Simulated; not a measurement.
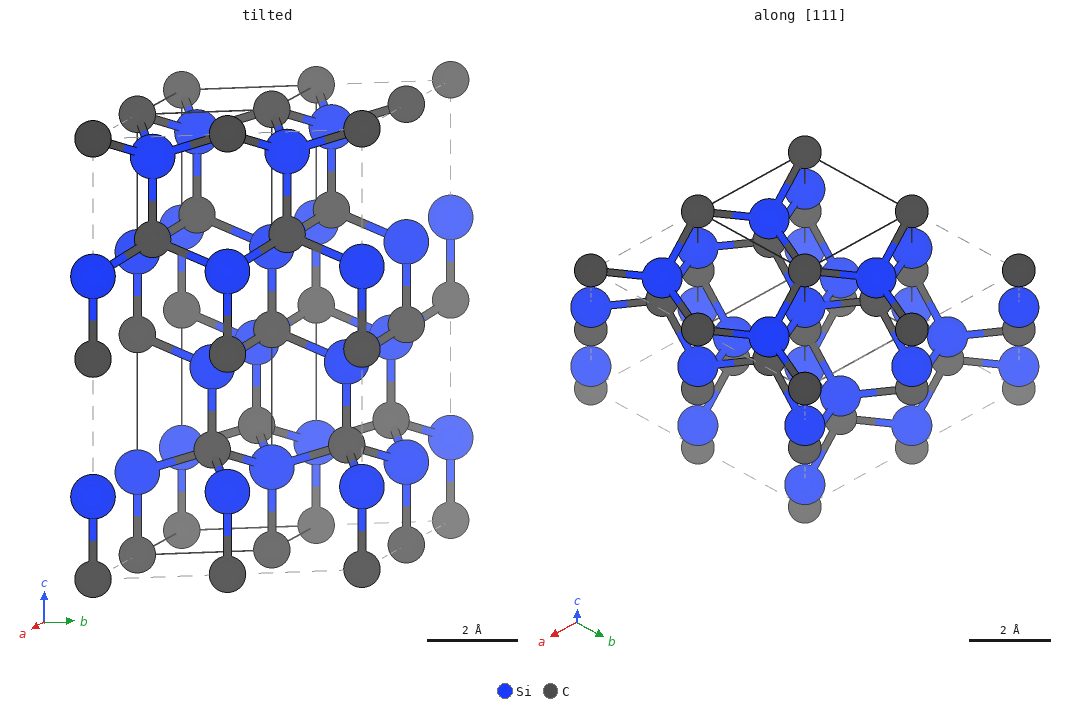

We look at a ball-and-stick model of the crystal slightly off an axis and along [111]. 2×2×1 cells are drawn; the solid outline is the conventional unit cell. Cell: a = 3.058 Å, b = 3.058 Å, c = 10.012 Å, α = 90.00°, β = 90.00°, γ = 120.00°.

- It has the composition SiC.
- Its lattice is primitive hexagonal, its space group P6_3mc (No. 186).
- It has 8 atoms to the cell (4 Si, 4 C).
- Each Si atom is coordinated by four C in a tetrahedral arrangement at about 1.9 Å. The neighbours of C are four Si in a tetrahedral arrangement at about 1.9 Å.
- The bonds build a three-dimensional framework.

The structure comes from a structure listed in the Materials Project. Earlier steps of the study may have refined or changed the cell and positions. It was run through an electronic-structure code as a DFT input.

The run behind this (8 atoms in its input) took 12 s (wall time) on 4 threads of Arm Neoverse N1, with a peak memory of 0.38 GiB. The host was shared, so the time is rough. The program was a development build.
